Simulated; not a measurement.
Geometry relaxation, with input and output: MnO2 (part 1 of 2)

System: MnO2 (P4₂/mnm, 6 atoms in the cell).
Method: DFT r2SCAN+U, scalar-relativistic, plane waves, PAW, Ueff = 3.9 eV on Mn d, spin-polarised.

The structure derives from an entry of the Crystallography Open Database. It belongs to a series of runs on one base structure; here: relaxed at -3 GPa. Figures and captions count atoms from 1; the log counts them from 0 in places.

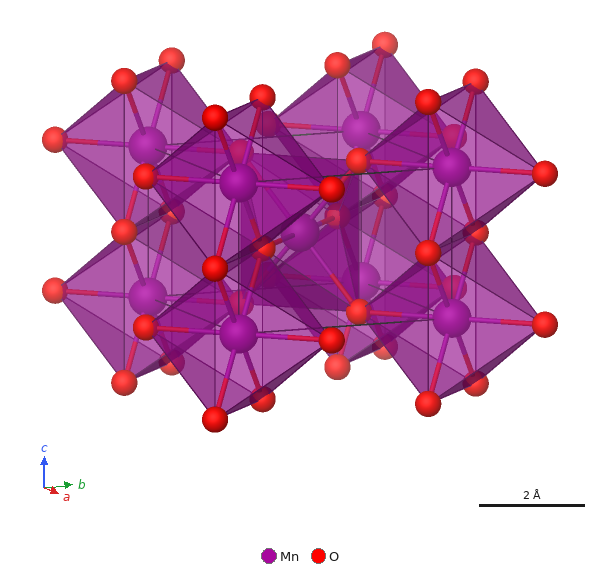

The starting structure (polyhedral view of the cell of the calculation, seen slightly off an axis; polyhedra are completed across the faces of the cell). An atom can appear more than once, as a periodic image.

### The input
```yaml
crystal:
  lattice:
    - [4.4515602354, 0.0, 0.0]
    - [0.0, 4.4515602354, 0.0]
    - [0.0, 0.0, 2.9446003078]
  atoms:
    - { symbol: Mn, position: [0.0, 0.0, 0.0], spin: 3.1 }
    - { symbol: Mn, position: [0.5, 0.5, 0.5], spin: 3.1 }
    - { symbol: O, position: [0.3057942157, 0.3057942157, 0.0], spin: -0.12 }
    - { symbol: O, position: [0.1942057843, 0.8057942157, 0.5], spin: -0.12 }
    - { symbol: O, position: [0.6942057843, 0.6942057843, 0.0], spin: -0.12 }
    - { symbol: O, position: [0.8057942157, 0.1942057843, 0.5], spin: -0.12 }
basis:
  ecutwfc: 500
kpoints:
  mp_grid: { grid: [8, 8, 12] }
hamiltonian:
  xc: r2scan
  hubbard: { sites: [{ species: Mn, l: d, u_eff: 3.9 }] }
scf:
  occupations: { method: gaussian, width: 0.1 }
output:
  forces: true
  stress: true
  eigenvalues: true
  populations: true
magnetization:
  spin_polarized: true
relax:
  adjacent_minimum: "off"
  f_tol: 0.008
  max_steps: 50
  cell: { stress_tol: 0.08, p_target: -3.0 }
```

Hardware: 1 thread of Arm Neoverse V2, 24 GiB of memory available, shared host.

Launch command:
```bash
dft run input.yaml --threads 1 --pin off --max-ram 2560MiB --backend cpu --events-out ev --progress --plain --runs-dir out
```

### What the program printed
```
Mn: projections on atomic orbitals take those of the free atom [Ne] 3s2 3p6 3d5 4s2, of charge +0.00 (hamiltonian.pseudopotentials.projection_atoms); the dataset's partial waves leave at most 9.0e-7 of an orbital's norm unspanned inside its sphere
O: projections on atomic orbitals take those of the free atom [He] 2s2 2p4, of charge +0.00 (hamiltonian.pseudopotentials.projection_atoms); the dataset's partial waves leave at most 1.9e-8 of an orbital's norm unspanned inside its sphere
Engine: dft, aarch64-unknown-linux-gnu
Pseudopotentials: kind: paw
Pseudopotential: Mn, paw, valence charge 15, recommended cutoff 500 eV (meta_gga), Mn.paw
Pseudopotential: O, paw, valence charge 6, recommended cutoff 500 eV (meta_gga), O.paw
Functional definition: r2SCAN
  parameter k0 = 0.174
  parameter k1 = 0.065
  parameter a1 = 4.9479
  exchange = r2scan_x(k0 = k0, k1 = k1, a1 = a1)
  correlation = r2scan_c
Crystal: 6 atoms, lattice volume = 58.351 Å³
Basis set: ecut = 500 eV, 1487 PW (Γ), exchange–correlation on 144×144×96 points (64 copies of the dense FFT grid, shifted against one another)
Bands: 37, of which v1, the nominal top of the filled ones, is band 27 counted from 1 (26 counted from 0)
Symmetry: 16 space group operations
Space group: P42/mnm (ITA 136), of the structure as read, at distance tolerance 3.9e-5 Å
Magnetic group: BNS 136.495 (UNI 1155), of the structure as read, at distance tolerance 3.9e-5 Å
k-points: 105 of 768
Non-local potential: Mn, projectors of the file, l = 0: 3, l = 1: 2, l = 2: 3, l = 3: 1
Non-local potential: O, projectors of the file, l = 0: 2, l = 1: 2, l = 2: 1
PAW form: soft (Blöchl's): semilocal exchange-correlation on the pseudo side does not see the compensation charge
PAW frozen core: Mn, regenerated for the run's functional (the file was generated under x = pbe(κ = 0.804, μ = 0.2195149727645171), c = pbe(β = 0.06672455060314922))
PAW frozen core: O, regenerated for the run's functional (the file was generated under x = pbe(κ = 0.804, μ = 0.2195149727645171), c = pbe(β = 0.06672455060314922))
PAW one-centre angular grid: Mn, 590 points (default); XC on 160 Gauss nodes
PAW one-centre angular grid: O, 302 points (default); XC on 160 Gauss nodes
Initial density: superposition of atomic densities (chi_scale 0.1, normalization cell, long waves kept (reshape's long-wave potential 0.00 eV rms))
Starting moments: Σ|m| = 6.68 μB on 6 of 6 sites
Initial wavefunctions: pseudopotential atomic-orbital guess
Functional: x = r2scan, c = r2scan; τ floored in thin density (d = 2e-4 eV/Å³)
SCF iter   1: F=—  HF=-10078.104595 eV  |F-HF|=—  |Δ(HF+E_count)|=         —  Δρ=1.49e-1 (↑1.49e-1 ↓2.99e-2)  dr2=1.37e1  dr2_τ=6.02e-2  dr2_m=2.74e0  M=6.119 μB ∫|m|=7.993 μB  β_m=1.00  ethr=3.10e-3  ⟨swp⟩=5.6  Hψ=27351  notcnv=0
preconditioner: auto → Kerker (q_TF=auto, 2.693 Å⁻¹)  [metal: Δε(μ)=0.001 eV  Ē_g=12.429 eV  σ=0.100 eV  W_gap=0.01  n_scr=18 (ndim 8)  ℏωp=30.0 eV  f_vac=0.000  D(μ)=5.02/eV (n_scr^D=62)]
spin=Collinear: Kerker preconditioning applied to the charge; magnetization (m = ρ↑ − ρ↓) channel mixes plain (no charge-response kernel on spin).
SCF iter   2: F=—  HF=-10076.828332 eV  |F-HF|=—  |Δ(HF+E_count)|=    1.28e0  Δρ=3.04e-2 (↑3.04e-2 ↓2.60e-2)  dr2=9.38e-1  dr2_τ=5.86e-2  dr2_m=8.14e-2  M=6.000 μB ∫|m|=8.101 μB  β_m=1.00  ethr=3.10e-3  ⟨swp⟩=3.0  Hψ=17855  notcnv=0  defer=489  κ⁻¹=1.0e0(r=1)
SCF iter   3: F=—  HF=-10077.621713 eV  |F-HF|=—  |Δ(HF+E_count)|=   7.93e-1  Δρ=2.24e-2 (↑2.24e-2 ↓1.94e-2)  dr2=5.83e-1  dr2_τ=8.47e-3  dr2_m=8.46e-3  M=6.001 μB ∫|m|=8.134 μB  β_m=1.00  ethr=1.74e-3  ⟨swp⟩=2.0  Hψ=9855  notcnv=0  defer=551  κ⁻¹=3.5e-3(r=2)
SCF iter   4: F=—  HF=-10078.310954 eV  |F-HF|=—  |Δ(HF+E_count)|=   6.89e-1  Δρ=1.11e-2 (↑1.11e-2 ↓9.03e-3)  dr2=1.52e-1  dr2_τ=5.56e-3  dr2_m=2.33e-3  M=6.009 μB ∫|m|=8.169 μB  β_m=1.00  ethr=1.08e-3  ⟨swp⟩=3.0  Hψ=14607  notcnv=0  defer=551
Mixer restart at iter 4: flushing history
spin-set hold released at iteration 4 (site moments contracting): the magnetisation degrees of freedom join the quasi-Newton model from the next iteration; the mixer history was flushed
SCF iter   5: F=—  HF=-10079.238269 eV  |F-HF|=—  |Δ(HF+E_count)|=         —  Δρ=3.01e-2 (↑3.01e-2 ↓1.82e-2)  dr2=1.01e-1  dr2_τ=1.08e-2  dr2_m=2.90e-1  M=6.031 μB ∫|m|=7.377 μB  β_m=1.00  ethr=2.82e-4  ⟨swp⟩=2.5  Hψ=12266  notcnv=0  defer=556
Mixer restart at iter 5: flushing history
SCF iter   6: F=—  HF=-10078.876667 eV  |F-HF|=—  |Δ(HF+E_count)|=   3.62e-1  Δρ=5.72e-3 (↑3.61e-3 ↓5.72e-3)  dr2=4.35e-2  dr2_τ=4.55e-4  dr2_m=3.07e-3  M=6.028 μB ∫|m|=7.372 μB  β_m=1.00  ethr=9.26e-5  ⟨swp⟩=2.1  Hψ=15084  notcnv=0  defer=557
SCF iter   7: F=—  HF=-10078.871850 eV  |F-HF|=—  |Δ(HF+E_count)|=   4.82e-3  Δρ=2.47e-3 (↑2.06e-3 ↓2.47e-3)  dr2=6.87e-3  dr2_τ=1.95e-4  dr2_m=4.55e-4  M=6.037 μB ∫|m|=7.381 μB  β_m=1.00  ethr=8.05e-5  ⟨swp⟩=1.0  Hψ=9356  notcnv=0  defer=557  κ⁻¹=1.0e0(r=1)
SCF iter   8: F=—  HF=-10078.871573 eV  |F-HF|=—  |Δ(HF+E_count)|=   2.77e-4  Δρ=1.44e-3 (↑1.42e-3 ↓1.44e-3)  dr2=2.26e-3  dr2_τ=7.01e-5  dr2_m=1.16e-5  M=6.043 μB ∫|m|=7.391 μB  β_m=1.00  ethr=1.27e-5  ⟨swp⟩=1.7  Hψ=8339  notcnv=0  defer=557  κ⁻¹=2.4e-2(r=2)
SCF iter   9: F=—  HF=-10078.873455 eV  |F-HF|=—  |Δ(HF+E_count)|=   1.88e-3  Δρ=7.23e-4 (↑7.23e-4 ↓5.85e-4)  dr2=4.10e-4  dr2_τ=1.62e-5  dr2_m=1.86e-5  M=6.047 μB ∫|m|=7.408 μB  β_m=1.00  ethr=4.18e-6  ⟨swp⟩=2.0  Hψ=14113  notcnv=0  defer=557  κ⁻¹=9.3e-3(r=3)
SCF iter  10: F=—  HF=-10078.874443 eV  |F-HF|=—  |Δ(HF+E_count)|=   9.88e-4  Δρ=5.79e-4 (↑5.79e-4 ↓1.95e-4)  dr2=3.02e-4  dr2_τ=2.93e-6  dr2_m=2.82e-5  M=6.050 μB ∫|m|=7.426 μB  β_m=1.00  ethr=7.59e-7  ⟨swp⟩=2.0  Hψ=13891  notcnv=0  defer=557  κ⁻¹=4.2e-4(r=4)
SCF iter  11: F=—  HF=-10078.874465 eV  |F-HF|=—  |Δ(HF+E_count)|=   2.13e-5  Δρ=4.18e-4 (↑4.18e-4 ↓1.56e-4)  dr2=1.68e-4  dr2_τ=1.59e-6  dr2_m=1.53e-5  M=6.050 μB ∫|m|=7.431 μB  β_m=1.00  ethr=5.59e-7  ⟨swp⟩=1.0  Hψ=7183  notcnv=0  defer=557  κ⁻¹=2.3e-4(r=5)
SCF iter  12: F=—  HF=-10078.874581 eV  |F-HF|=—  |Δ(HF+E_count)|=   1.17e-4  Δρ=1.27e-4 (↑1.27e-4 ↓1.23e-4)  dr2=2.70e-5  dr2_τ=2.74e-7  dr2_m=3.23e-6  M=6.050 μB ∫|m|=7.446 μB  β_m=1.00  ethr=3.11e-7  ⟨swp⟩=2.3  Hψ=11150  notcnv=0  defer=557  κ⁻¹=3.6e-5(r=6)
SCF iter  13: F=—  HF=-10078.874665 eV  |F-HF|=—  |Δ(HF+E_count)|=   8.37e-5  Δρ=1.30e-4 (↑1.30e-4 ↓1.14e-4)  dr2=2.08e-5  dr2_τ=2.72e-7  dr2_m=7.29e-7  M=6.050 μB ∫|m|=7.461 μB  β_m=1.00  ethr=5.00e-8  ⟨swp⟩=2.0  Hψ=12853  notcnv=0  defer=557  κ⁻¹=1.1e-5(r=7)
SCF iter  14: F=—  HF=-10078.874673 eV  |F-HF|=—  |Δ(HF+E_count)|=   8.34e-6  Δρ=6.52e-5 (↑5.50e-5 ↓6.52e-5)  dr2=4.50e-6  dr2_τ=9.57e-8  dr2_m=7.32e-8  M=6.050 μB ∫|m|=7.462 μB  β_m=1.00  ethr=3.85e-8  ⟨swp⟩=1.7  Hψ=9546  notcnv=0  defer=557  κ⁻¹=6.8e-6(r=8)
SCF iter  15: F=—  HF=-10078.874680 eV  |F-HF|=—  |Δ(HF+E_count)|=   6.43e-6  Δρ=1.33e-5 (↑1.33e-5 ↓1.27e-5)  dr2=1.71e-7  dr2_τ=5.11e-9  dr2_m=2.96e-8  M=6.050 μB ∫|m|=7.464 μB  β_m=1.00  ethr=8.33e-9  ⟨swp⟩=2.4  Hψ=11125  notcnv=0  defer=557  κ⁻¹=2.7e-5(r=8)
SCF iter  16: F=—  HF=-10078.874682 eV  |F-HF|=—  |Δ(HF+E_count)|=   1.99e-6  Δρ=9.20e-6 (↑8.54e-6 ↓9.20e-6)  dr2=7.07e-8  dr2_τ=2.69e-9  dr2_m=8.22e-9  M=6.050 μB ∫|m|=7.466 μB  β_m=1.00  ethr=1.85e-10  ⟨swp⟩=9.9  Hψ=36234  notcnv=0  κ⁻¹=1.3e-5(r=8)
SCF iter  17: F=—  HF=-10078.874682 eV  |F-HF|=—  |Δ(HF+E_count)|=   5.51e-7  Δρ=1.30e-5 (↑1.30e-5 ↓4.97e-6)  dr2=8.17e-8  dr2_τ=1.13e-9  dr2_m=1.47e-8  M=6.050 μB ∫|m|=7.467 μB  β_m=1.00  ethr=1.31e-10  ⟨swp⟩=5.0  Hψ=31487  notcnv=0  κ⁻¹=1.2e-5(r=8)
SCF iter  18: F=-10078.874683 eV  HF=-10078.874683 eV  |F-HF|=1.18e-8  |Δ(HF+E_count)|=   2.38e-7  Δρ=1.98e-6 (↑1.84e-6 ↓1.98e-6)  dr2=7.83e-9  dr2_τ=1.00e-10  dr2_m=7.40e-11  M=6.050 μB ∫|m|=7.468 μB  ethr=1.31e-10  ⟨swp⟩=5.0  Hψ=31386  notcnv=0
SCF 1 converged in 18 iterations: F = -10078.874683 eV  dr2 = 7.83e-9
  greatest PAW one-centre occupation: 1.000 electrons in one spin orbital (limit 2), on the Mn atom at site 1 (counted from 0), in its partial waves of l = 1
relax step   1: F+E_penalty+E_count = -10078.87468263 eV  Δ(F+E_penalty+E_count) = +0.000e0 eV  max|allowed force component| = 4.957e-2 eV/Å  Δτ_max = 0.0000 Å  P = -5.035 GPa  Ω = 58.351 Å³  (18 SCF iters, dr2 threshold 1.00e-7 eV, accepted)
Crystal: 6 atoms, lattice volume = 58.065 Å³
Initial density: handed on by an earlier stage of this run
Starting moments: Σ|m| = 6.68 μB on 6 of 6 sites; this step starts from the density that it was given
Initial wavefunctions: those handed on with the density
iter 1 solved again at ethr=1.47e-6 eV; its pass at ethr=3.10e-3 eV (dr2=7.95e-4 eV) is discarded
SCF iter   1: F=—  HF=-10078.882315 eV  |F-HF|=—  |Δ(HF+E_count)|=         —  Δρ=1.11e-3 (↑1.11e-3 ↓3.67e-4)  dr2=7.19e-4  dr2_τ=3.48e-4  dr2_m=1.44e-4  M=6.044 μB ∫|m|=7.447 μB  β_m=1.00  ethr=1.47e-6  ⟨swp⟩=2.0  Hψ=32528  notcnv=0
preconditioner: auto → Kerker (q_TF=auto, 2.695 Å⁻¹)  [metal: Δε(μ)=0.017 eV  Ē_g=13.366 eV  σ=0.100 eV  W_gap=0.10  n_scr=18 (ndim 8)  ℏωp=30.0 eV  f_vac=0.026  D(μ)=0.66/eV (n_scr^D=4)]
spin=Collinear: Kerker preconditioning applied to the charge; magnetization (m = ρ↑ − ρ↓) channel mixes plain (no charge-response kernel on spin).
SCF iter   2: F=—  HF=-10078.883184 eV  |F-HF|=—  |Δ(HF+E_count)|=   8.69e-4  Δρ=3.62e-4 (↑3.62e-4 ↓1.93e-4)  dr2=1.33e-4  dr2_τ=3.21e-6  dr2_m=7.04e-6  M=6.045 μB ∫|m|=7.443 μB  β_m=1.00  ethr=1.33e-6  ⟨swp⟩=3.0  Hψ=13723  notcnv=0  κ⁻¹=1.0e0(r=1)
SCF iter   3: F=—  HF=-10078.883230 eV  |F-HF|=—  |Δ(HF+E_count)|=   4.55e-5  Δρ=1.88e-4 (↑1.88e-4 ↓1.35e-4)  dr2=3.38e-5  dr2_τ=7.60e-7  dr2_m=4.52e-6  M=6.045 μB ∫|m|=7.439 μB  β_m=1.00  ethr=2.45e-7  ⟨swp⟩=1.6  Hψ=9071  notcnv=0  κ⁻¹=5.5e-2(r=2)
SCF iter   4: F=—  HF=-10078.883272 eV  |F-HF|=—  |Δ(HF+E_count)|=   4.21e-5  Δρ=1.53e-4 (↑1.53e-4 ↓1.01e-4)  dr2=1.51e-5  dr2_τ=3.05e-7  dr2_m=4.13e-6  M=6.045 μB ∫|m|=7.434 μB  β_m=1.00  ethr=6.26e-8  ⟨swp⟩=1.5  Hψ=9051  notcnv=0  κ⁻¹=5.7e-3(r=3)
SCF iter   5: F=—  HF=-10078.883326 eV  |F-HF|=—  |Δ(HF+E_count)|=   5.45e-5  Δρ=8.69e-5 (↑8.69e-5 ↓6.46e-5)  dr2=4.08e-6  dr2_τ=1.31e-7  dr2_m=1.11e-6  M=6.045 μB ∫|m|=7.427 μB  β_m=1.00  ethr=2.79e-8  ⟨swp⟩=2.0  Hψ=12606  notcnv=0  κ⁻¹=8.8e-4(r=4)
SCF iter   6: F=—  HF=-10078.883355 eV  |F-HF|=—  |Δ(HF+E_count)|=   2.89e-5  Δρ=4.71e-5 (↑4.71e-5 ↓3.66e-5)  dr2=1.06e-6  dr2_τ=5.31e-8  dr2_m=4.86e-7  M=6.045 μB ∫|m|=7.421 μB  β_m=1.00  ethr=7.55e-9  ⟨swp⟩=2.0  Hψ=13442  notcnv=0  κ⁻¹=4.3e-4(r=5)
SCF iter   7: F=—  HF=-10078.883370 eV  |F-HF|=—  |Δ(HF+E_count)|=   1.46e-5  Δρ=3.25e-5 (↑3.25e-5 ↓1.99e-5)  dr2=5.04e-7  dr2_τ=2.38e-8  dr2_m=1.92e-7  M=6.045 μB ∫|m|=7.416 μB  β_m=1.00  ethr=1.11e-9  ⟨swp⟩=5.7  Hψ=33481  notcnv=0  κ⁻¹=7.7e-5(r=6)
SCF iter   8: F=-10078.883373 eV  HF=-10078.883372 eV  |F-HF|=3.31e-7  |Δ(HF+E_count)|=   2.71e-6  Δρ=1.63e-5 (↑1.63e-5 ↓1.08e-5)  dr2=2.39e-7  dr2_τ=4.72e-9  dr2_m=4.32e-8  M=6.045 μB ∫|m|=7.414 μB  ethr=9.34e-10  ⟨swp⟩=5.0  Hψ=31927  notcnv=0
SCF 2 converged in 8 iterations: F = -10078.883373 eV  dr2 = 2.39e-7
relax step   2: F+E_penalty+E_count = -10078.88337261 eV  Δ(F+E_penalty+E_count) = -8.690e-3 eV  max|allowed force component| = 2.782e-2 eV/Å  Δτ_max = 0.0010 Å  P = -4.241 GPa  Ω = 58.065 Å³  energy of the carried Pulay correction = +2.801e-4 eV  (8 SCF iters, dr2 threshold 6.00e-7 eV, accepted)
Crystal: 6 atoms, lattice volume = 57.630 Å³
Basis set: ecut = 500 eV, 1455 PW (Γ), exchange–correlation on 144×144×96 points (64 copies of the dense FFT grid, shifted against one another)
iter 1 solved again at ethr=3.73e-6 eV; its pass at ethr=3.10e-3 eV (dr2=2.01e-3 eV) is discarded
SCF iter   1: F=—  HF=-10078.891258 eV  |F-HF|=—  |Δ(HF+E_count)|=         —  Δρ=1.75e-3 (↑1.75e-3 ↓5.79e-4)  dr2=1.82e-3  dr2_τ=7.81e-4  dr2_m=3.57e-4  M=6.036 μB ∫|m|=7.381 μB  β_m=1.00  ethr=3.73e-6  ⟨swp⟩=2.0  Hψ=32494  notcnv=0
preconditioner: auto → Kerker (q_TF=auto, 2.699 Å⁻¹)  [metal: Δε(μ)=0.017 eV  Ē_g=13.421 eV  σ=0.100 eV  W_gap=0.09  n_scr=18 (ndim 8)  ℏωp=30.2 eV  f_vac=0.024  D(μ)=0.54/eV (n_scr^D=0)]
spin=Collinear: Kerker preconditioning applied to the charge; magnetization (m = ρ↑ − ρ↓) channel mixes plain (no charge-response kernel on spin).
SCF iter   2: F=—  HF=-10078.893309 eV  |F-HF|=—  |Δ(HF+E_count)|=   2.05e-3  Δρ=5.80e-4 (↑5.80e-4 ↓2.83e-4)  dr2=3.36e-4  dr2_τ=7.78e-6  dr2_m=1.93e-5  M=6.038 μB ∫|m|=7.374 μB  β_m=1.00  ethr=3.37e-6  ⟨swp⟩=3.0  Hψ=13752  notcnv=0  κ⁻¹=1.0e0(r=1)
SCF iter   3: F=—  HF=-10078.893427 eV  |F-HF|=—  |Δ(HF+E_count)|=   1.18e-4  Δρ=2.90e-4 (↑2.90e-4 ↓2.02e-4)  dr2=8.20e-5  dr2_τ=1.75e-6  dr2_m=1.21e-5  M=6.038 μB ∫|m|=7.368 μB  β_m=1.00  ethr=6.22e-7  ⟨swp⟩=1.6  Hψ=8906  notcnv=0  κ⁻¹=5.8e-2(r=2)
SCF iter   4: F=—  HF=-10078.893538 eV  |F-HF|=—  |Δ(HF+E_count)|=   1.11e-4  Δρ=2.35e-4 (↑2.35e-4 ↓1.54e-4)  dr2=3.63e-5  dr2_τ=7.00e-7  dr2_m=1.04e-5  M=6.038 μB ∫|m|=7.360 μB  β_m=1.00  ethr=1.52e-7  ⟨swp⟩=1.5  Hψ=9061  notcnv=0  κ⁻¹=5.8e-3(r=3)
SCF iter   5: F=—  HF=-10078.893686 eV  |F-HF|=—  |Δ(HF+E_count)|=   1.48e-4  Δρ=1.35e-4 (↑1.35e-4 ↓1.01e-4)  dr2=1.01e-5  dr2_τ=3.18e-7  dr2_m=2.66e-6  M=6.038 μB ∫|m|=7.347 μB  β_m=1.00  ethr=6.71e-8  ⟨swp⟩=2.4  Hψ=13695  notcnv=0  κ⁻¹=8.4e-4(r=4)
SCF iter   6: F=—  HF=-10078.893763 eV  |F-HF|=—  |Δ(HF+E_count)|=   7.68e-5  Δρ=6.91e-5 (↑6.91e-5 ↓5.46e-5)  dr2=2.34e-6  dr2_τ=1.21e-7  dr2_m=1.09e-6  M=6.038 μB ∫|m|=7.337 μB  β_m=1.00  ethr=1.87e-8  ⟨swp⟩=2.0  Hψ=13444  notcnv=0  κ⁻¹=3.9e-4(r=5)
SCF iter   7: F=—  HF=-10078.893796 eV  |F-HF|=—  |Δ(HF+E_count)|=   3.36e-5  Δρ=4.71e-5 (↑4.71e-5 ↓2.93e-5)  dr2=1.14e-6  dr2_τ=5.18e-8  dr2_m=3.91e-7  M=6.037 μB ∫|m|=7.330 μB  β_m=1.00  ethr=4.33e-9  ⟨swp⟩=2.0  Hψ=13446  notcnv=0  κ⁻¹=9.3e-5(r=6)
SCF iter   8: F=—  HF=-10078.893802 eV  |F-HF|=—  |Δ(HF+E_count)|=   5.72e-6  Δρ=2.46e-5 (↑2.46e-5 ↓1.68e-5)  dr2=5.73e-7  dr2_τ=1.12e-8  dr2_m=9.23e-8  M=6.037 μB ∫|m|=7.327 μB  β_m=1.00  ethr=1.11e-9  ⟨swp⟩=5.2  Hψ=32074  notcnv=0  κ⁻¹=2.5e-5(r=7)
SCF iter   9: F=-10078.893803 eV  HF=-10078.893803 eV  |F-HF|=1.78e-7  |Δ(HF+E_count)|=   1.41e-6  Δρ=9.10e-6 (↑9.10e-6 ↓8.33e-6)  dr2=1.04e-7  dr2_τ=2.52e-9  dr2_m=9.14e-9  M=6.037 μB ∫|m|=7.325 μB  ethr=1.06e-9  ⟨swp⟩=4.7  Hψ=28988  notcnv=0
SCF 3 converged in 9 iterations: F = -10078.893803 eV  dr2 = 1.04e-7
relax step   3: F+E_penalty+E_count = -10078.89380340 eV  Δ(F+E_penalty+E_count) = -1.043e-2 eV  max|allowed force component| = 9.939e-4 eV/Å  Δτ_max = 0.0007 Å  P = -2.945 GPa  Ω = 57.630 Å³  energy of the carried Pulay correction = +7.099e-4 eV  (9 SCF iters, dr2 threshold 6.00e-7 eV, accepted)
Crystal: 6 atoms, lattice volume = 57.649 Å³
iter 1 solved again at ethr=4.43e-9 eV; its pass at ethr=3.10e-3 eV (dr2=2.39e-6 eV) is discarded
```

Time and hardware: the run behind this (6 atoms in its input) took 5.7 min of wall time on one thread of Arm Neoverse V2. The machine was shared with other jobs. The program was a development build.
